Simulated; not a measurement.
# Quasi-harmonic free energies of AlAs

AlAs (space group F4̄3m, No. 216). Phonons at six volumes (LDA) give the vibrational free energy that is added to the static energy. Triangles mark the minima; the curves are shifted so that they don't overlap.

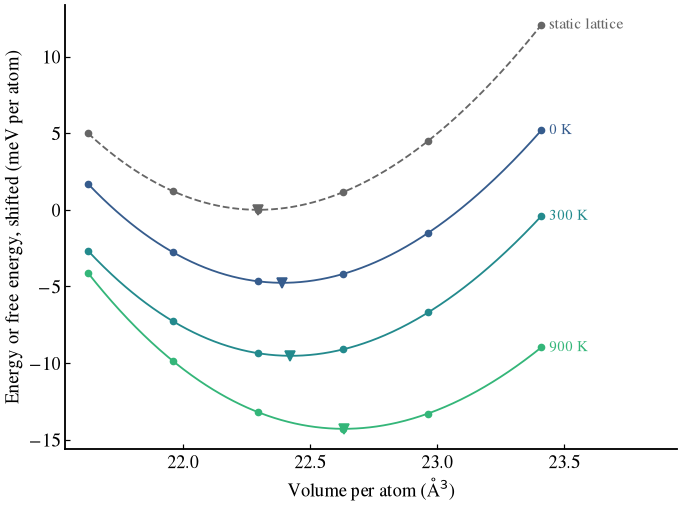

Zero-point vibrations alone move the best volume from 22.30 to 22.39 Å³ per atom, by 0.42 %. At 900 K the minimum lies at 22.63 Å³, 1.1 % above that at 0 K. Where phonons soften on expansion, a larger volume gains entropy, and with temperature that outweighs the elastic cost.

Values given without a source come from calculations.

Run time: 82 s on 4 threads of Arm Neoverse V1, shared host (DFPT phonons, LDA, AlAs, 2 atoms, k-mesh 8×8×8, cutoff 420 eV, q-mesh 4×4×4).
